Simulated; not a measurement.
**C10H4Cl3F17Si: geometry relaxation (part 1 of 2)**

The run: geometry relaxation of C10H4Cl3F17Si, SMILES FC(F)(F)C(F)(F)C(F)(F)C(F)(F)C(F)(F)C(F)(F)C(F)(F)C(F)(F)CC[Si](Cl)(Cl)Cl. Method and program: RKS PBE-D4/def2-SVP.

The geometry: GFN2-xTB start.

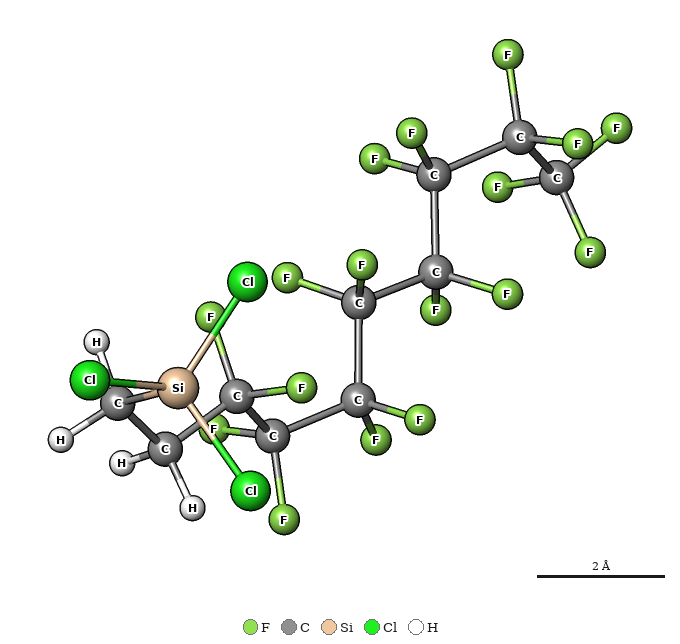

Figure 1. The input geometry (ball-and-stick view, seen at a tilt). Bond lengths as drawn: Cl–Si 2.01 to 2.02 Å, C–C 1.52 to 1.56 Å, C–F 1.32 to 1.35 Å, C–H 1.09 Å and C–Si 1.92 Å.

The input
```yaml
crystal:
  periodic: [false, false, false]
  atoms:
    - {symbol: F, position_ang: [6.465500, 2.211710, -0.320100]}
    - {symbol: C, position_ang: [5.390160, 1.448600, -0.190310]}
    - {symbol: F, position_ang: [5.651790, 0.268430, -0.738410]}
    - {symbol: F, position_ang: [5.165470, 1.268660, 1.105550]}
    - {symbol: C, position_ang: [4.169300, 2.142670, -0.872580]}
    - {symbol: F, position_ang: [3.802870, 3.195310, -0.124720]}
    - {symbol: F, position_ang: [4.575440, 2.624360, -2.059590]}
    - {symbol: C, position_ang: [2.930900, 1.226190, -1.134440]}
    - {symbol: F, position_ang: [1.989940, 1.976690, -1.724140]}
    - {symbol: F, position_ang: [3.281450, 0.271460, -2.011450]}
    - {symbol: C, position_ang: [2.365190, 0.533690, 0.148350]}
    - {symbol: F, position_ang: [2.340990, 1.395860, 1.174720]}
    - {symbol: F, position_ang: [3.213780, -0.455230, 0.473160]}
    - {symbol: C, position_ang: [0.928930, -0.040780, -0.074860]}
    - {symbol: F, position_ang: [0.949800, -0.864960, -1.132940]}
    - {symbol: F, position_ang: [0.106360, 0.978560, -0.362860]}
    - {symbol: C, position_ang: [0.370200, -0.779350, 1.182730]}
    - {symbol: F, position_ang: [1.316710, -1.578850, 1.704390]}
    - {symbol: F, position_ang: [0.077470, 0.137310, 2.118250]}
    - {symbol: C, position_ang: [-0.888370, -1.663530, 0.908380]}
    - {symbol: F, position_ang: [-0.523360, -2.714390, 0.148870]}
    - {symbol: F, position_ang: [-1.271780, -2.171360, 2.098100]}
    - {symbol: C, position_ang: [-2.108960, -0.957190, 0.244610]}
    - {symbol: F, position_ang: [-2.279710, 0.240210, 0.851220]}
    - {symbol: F, position_ang: [-1.777460, -0.681580, -1.039370]}
    - {symbol: C, position_ang: [-3.360890, -1.819700, 0.319550]}
    - {symbol: C, position_ang: [-4.493980, -1.283460, -0.559730]}
    - {symbol: Si, position_ang: [-5.320850, 0.352910, 0.024490]}
    - {symbol: Cl, position_ang: [-7.203960, 0.335560, -0.705190]}
    - {symbol: Cl, position_ang: [-5.381270, 0.344150, 2.042110]}
    - {symbol: Cl, position_ang: [-4.359440, 1.974740, -0.670700]}
    - {symbol: H, position_ang: [-3.079780, -2.822520, -0.010590]}
    - {symbol: H, position_ang: [-3.666700, -1.866170, 1.366290]}
    - {symbol: H, position_ang: [-5.256350, -2.062270, -0.601040]}
    - {symbol: H, position_ang: [-4.119380, -1.165730, -1.577780]}
basis:
  gaussian: {orbitals: def2-SVP, fitting: {mean_field: def2-universal-jkfit}}
hamiltonian: {xc: pbe, dispersion: d4}
scf: {lower_state_search: "off"}
output: {orbitals: {seedname: orbitals}}
relax: {f_tol: 0.03, max_steps: 70}
```

Run on 2 CPU threads and a GPU, shared host.

Run as:
```bash
dft run in.yaml --threads 2 --pin off --events-out ev --progress --plain --max-ram 22528MiB --backend cuda --devices 0, --max-vram 18GiB
```

Output
```
Functional definition: PBE
  name "PBE"
  cite "Perdew, Burke & Ernzerhof, Phys. Rev. Lett. 77, 3865 (1996) doi:10.1103/PhysRevLett.77.3865"
  parent pbe
  parameter kappa = 0.804
  parameter beta = 0.06672455060314922
  exchange = pbe_x(kappa = kappa, mu = beta*pi^2/3)
  correlation = pbe_c(beta = beta)
these checks for a lower state are left out or cut short: stability, starts, cluster_reference, orbital_swaps, neighbouring_geometries, increment
2643 factors; integrals over basis functions are off by at most 2.0e-1 eV
mean field evaluation 1: about -101924.3689 eV, gradient 9.0e1 eV
mean field evaluation 2: about -101900.0894 eV, gradient 1.4e2 eV
mean field evaluation 4: about -101938.8865 eV, gradient 7.1e0 eV
mean field evaluation 8: about -101938.9726 eV, gradient 5.9e-1 eV
mean field evaluation 16: about -101938.9732 eV, gradient 2.1e-4 eV
mean field -101938.97316346 eV, -3746.1881670394 hartree, gradient 2.2e-6 eV, S^2 0.000000; 0 other end points of the search recorded, 0 dependent functions left out
the calculation of the forces begins
reference -101938.97320734 eV, -3746.1881686518 hartree; 141, 141 occupied and 329, 329 virtual orbitals, 2643 factors
relax step   1: F+E_penalty+E_count = -101940.42757106 eV  Δ(F+E_penalty+E_count) = +0.000e0 eV  max|allowed force component| = 1.621e0 eV/Å  Δτ_max = 0.0000 Å  (19 SCF iters, accepted)
these checks for a lower state are left out or cut short: stability, starts, cluster_reference, orbital_swaps, neighbouring_geometries, increment
2643 factors; integrals over basis functions are off by at most 2.1e-1 eV
mean field -101939.27350491 eV, -3746.1992043841 hartree, gradient 2.7e-6 eV, S^2 0.000000; 0 other end points of the search recorded, 0 dependent functions left out
the calculation of the forces begins
reference -101939.27354937 eV, -3746.1992060180 hartree; 141, 141 occupied and 329, 329 virtual orbitals, 2643 factors
relax step   2: F+E_penalty+E_count = -101940.70295503 eV  Δ(F+E_penalty+E_count) = -2.754e-1 eV  max|allowed force component| = 3.007e-1 eV/Å  Δτ_max = 0.1378 Å  (19 SCF iters, accepted)
these checks for a lower state are left out or cut short: stability, starts, cluster_reference, orbital_swaps, neighbouring_geometries, increment
2643 factors; integrals over basis functions are off by at most 2.1e-1 eV
mean field evaluation 32: about -101939.3073 eV, gradient 5.0e-5 eV
mean field -101939.30729675 eV, -3746.2004462112 hartree, gradient 2.9e-6 eV, S^2 0.000000; 0 other end points of the search recorded, 0 dependent functions left out
the calculation of the forces begins
reference -101939.30734109 eV, -3746.2004478409 hartree; 141, 141 occupied and 329, 329 virtual orbitals, 2643 factors
relax step   3: F+E_penalty+E_count = -101940.73652152 eV  Δ(F+E_penalty+E_count) = -3.357e-2 eV  max|allowed force component| = 1.206e-1 eV/Å  Δτ_max = 0.0605 Å  (18 SCF iters, accepted)
these checks for a lower state are left out or cut short: stability, starts, cluster_reference, orbital_swaps, neighbouring_geometries, increment
2643 factors; integrals over basis functions are off by at most 2.1e-1 eV
mean field -101939.31471041 eV, -3746.2007186585 hartree, gradient 2.4e-6 eV, S^2 0.000000; 0 other end points of the search recorded, 0 dependent functions left out
the calculation of the forces begins
reference -101939.31475478 eV, -3746.2007202890 hartree; 141, 141 occupied and 329, 329 virtual orbitals, 2643 factors
relax step   4: F+E_penalty+E_count = -101940.74139558 eV  Δ(F+E_penalty+E_count) = -4.874e-3 eV  max|allowed force component| = 3.471e-2 eV/Å  Δτ_max = 0.0369 Å  (19 SCF iters, accepted)
these checks for a lower state are left out or cut short: stability, starts, cluster_reference, orbital_swaps, neighbouring_geometries, increment
2643 factors; integrals over basis functions are off by at most 2.1e-1 eV
mean field -101939.31712118 eV, -3746.2008072524 hartree, gradient 2.4e-6 eV, S^2 0.000000; 0 other end points of the search recorded, 0 dependent functions left out
the calculation of the forces begins
reference -101939.31716553 eV, -3746.2008088823 hartree; 141, 141 occupied and 329, 329 virtual orbitals, 2643 factors
relax step   5: F+E_penalty+E_count = -101940.74354054 eV  Δ(F+E_penalty+E_count) = -2.145e-3 eV  max|allowed force component| = 2.574e-2 eV/Å  Δτ_max = 0.0188 Å  (19 SCF iters, accepted)
these checks for a lower state are left out or cut short: stability, starts, cluster_reference, orbital_swaps, neighbouring_geometries, increment
2643 factors; integrals over basis functions are off by at most 2.1e-1 eV
mean field -101939.31855917 eV, -3746.2008600975 hartree, gradient 2.6e-6 eV, S^2 0.000000; 0 other end points of the search recorded, 0 dependent functions left out
the calculation of the forces begins
reference -101939.31860350 eV, -3746.2008617269 hartree; 141, 141 occupied and 329, 329 virtual orbitals, 2643 factors
relax step   6: F+E_penalty+E_count = -101940.74476178 eV  Δ(F+E_penalty+E_count) = -1.221e-3 eV  max|allowed force component| = 1.912e-2 eV/Å  Δτ_max = 0.0323 Å  (18 SCF iters, accepted)
```

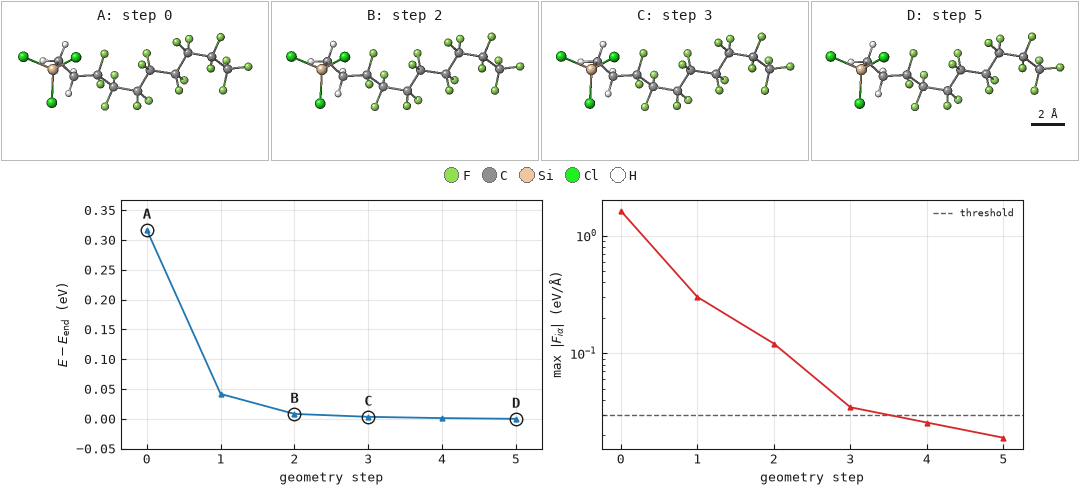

Figure 2. Frames of the relaxation (ball-and-stick view, seen at a tilt) above the curves, on which the letters mark them (the first geometry is step 0 here and step 1 in the log).

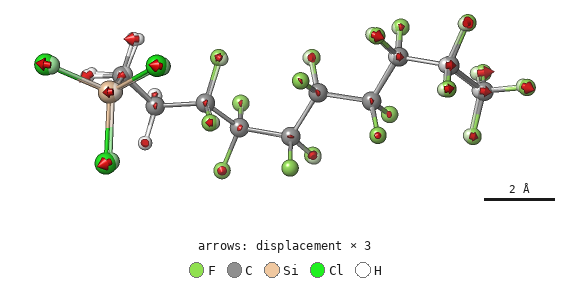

Figure 3. Start (faint) and end (solid) with the displacements as red arrows, magnified 3 times (ball-and-stick view, seen at a tilt). The two geometries are laid on each other by the best rigid fit. Over 5 geometry steps the energy falls by 0.317 eV. Largest force component: 1.6 eV/Å at the start, 0.019 eV/Å at the end. F3 moves most after the best rigid fit: 0.17 Å. By element the largest moves are F 0.17 Å, Cl 0.16 Å, H 0.16 Å, C 0.12 Å, Si 0.11 Å. Distances before and after: Si28–Cl31 2.009 → 2.062 Å, Si28–Cl29 2.020 → 2.071 Å, C27–Si28 1.924 → 1.883 Å, F1–C2 1.325 → 1.342 Å. Among the angles that change: Si28–C27–H34 108.6° → 104.2°, Si28–C27–H35 109.8° → 107.2°, C26–C27–Si28 116.2° → 118.8°. (Atoms are counted from 1 in the order of the input.)

```
Total energy: -101940.74480612 eV, -3746.2532737064 hartree
Atom 0 at     6.551696     2.315476    -0.275918 Å, force    -0.010705    -0.004575     0.007311 eV/Å
Atom 1 at     5.503276     1.484629    -0.173311 Å, force     0.012576    -0.010561     0.014223 eV/Å
Atom 2 at     5.814840     0.318076    -0.759200 Å, force    -0.002848     0.009247    -0.002469 eV/Å
Atom 3 at     5.248799     1.272577     1.128006 Å, force     0.007631     0.003871    -0.010262 eV/Å
Atom 4 at     4.272945     2.141946    -0.870874 Å, force     0.000830    -0.000427    -0.002610 eV/Å
Atom 5 at     3.901896     3.218879    -0.142511 Å, force     0.001231     0.006270    -0.003525 eV/Å
Atom 6 at     4.679942     2.557136    -2.095979 Å, force     0.001333    -0.000341    -0.000167 eV/Å
Atom 7 at     3.008247     1.242793    -1.126036 Å, force    -0.007307     0.012065     0.005130 eV/Å
Atom 8 at     2.084771     2.065091    -1.679861 Å, force     0.002822    -0.007220     0.000932 eV/Å
Atom 9 at     3.340802     0.288428    -2.023854 Å, force    -0.000148    -0.004088    -0.006637 eV/Å
Atom 10 at     2.404133     0.541660     0.140030 Å, force     0.004104     0.005028     0.001520 eV/Å
Atom 11 at     2.341683     1.428168     1.161686 Å, force    -0.000706    -0.000505    -0.003748 eV/Å
Atom 12 at     3.248959    -0.466260     0.469732 Å, force    -0.002718    -0.002415    -0.004662 eV/Å
Atom 13 at     0.966879    -0.041958    -0.091737 Å, force    -0.001324    -0.003203    -0.002166 eV/Å
Atom 14 at     1.024161    -0.898709    -1.140246 Å, force    -0.000029     0.004845     0.005857 eV/Å
Atom 15 at     0.132606     0.983055    -0.383115 Å, force     0.006906    -0.001119    -0.004000 eV/Å
Atom 16 at     0.374648    -0.784746     1.155063 Å, force    -0.004379    -0.011563    -0.007098 eV/Å
Atom 17 at     1.297965    -1.649225     1.647175 Å, force    -0.001576     0.002691     0.000809 eV/Å
Atom 18 at     0.090520     0.133983     2.103522 Å, force     0.000415     0.002291     0.005794 eV/Å
Atom 19 at    -0.912767    -1.653481     0.894811 Å, force     0.007856     0.000238     0.019030 eV/Å
Atom 20 at    -0.561444    -2.726497     0.142548 Å, force     0.001783    -0.003498    -0.001268 eV/Å
Atom 21 at    -1.292738    -2.100059     2.125416 Å, force    -0.000110    -0.001171    -0.007651 eV/Å
Atom 22 at    -2.147357    -0.975032     0.232885 Å, force    -0.002833     0.019115    -0.003597 eV/Å
Atom 23 at    -2.354024     0.228445     0.852928 Å, force     0.000342    -0.006859    -0.005125 eV/Å
Atom 24 at    -1.832103    -0.721329    -1.074686 Å, force    -0.007254    -0.004981     0.003274 eV/Å
Atom 25 at    -3.397257    -1.836869     0.315670 Å, force    -0.002611     0.001688     0.005031 eV/Å
Atom 26 at    -4.569260    -1.298329    -0.513580 Å, force     0.004660    -0.017302    -0.012686 eV/Å
Atom 27 at    -5.412317     0.294272     0.033826 Å, force    -0.003141     0.004129    -0.003053 eV/Å
Atom 28 at    -7.338778     0.261869    -0.726586 Å, force    -0.006040    -0.002244     0.000932 eV/Å
Atom 29 at    -5.526203     0.372315     2.097919 Å, force     0.000086     0.000601     0.009335 eV/Å
Atom 30 at    -4.497976     1.997897    -0.682832 Å, force     0.003214     0.002706     0.001014 eV/Å
Atom 31 at    -3.119823    -2.849631    -0.040522 Å, force     0.000709    -0.001934    -0.000371 eV/Å
Atom 32 at    -3.668509    -1.927481     1.385492 Å, force    -0.002114     0.002715     0.000909 eV/Å
Atom 33 at    -5.384218    -2.052100    -0.510419 Å, force    -0.004512     0.002254     0.001024 eV/Å
Atom 34 at    -4.273985    -1.164989    -1.575474 Å, force     0.003856     0.004255    -0.001031 eV/Å
Dipole moment:    -0.146694    -0.492242    -0.093148 e Å
Checks for a lower state left out: stability, starts, cluster_reference, orbital_swaps, neighbouring_geometries, increment
```

The PBE-D4/def2-SVP relaxation behind this (35 atoms in its input) needed 23 s of wall time on one NVIDIA H100 GPU, with 2 threads of AMD EPYC 7R13. The machine and GPU were shared with other jobs. The program was a development build.
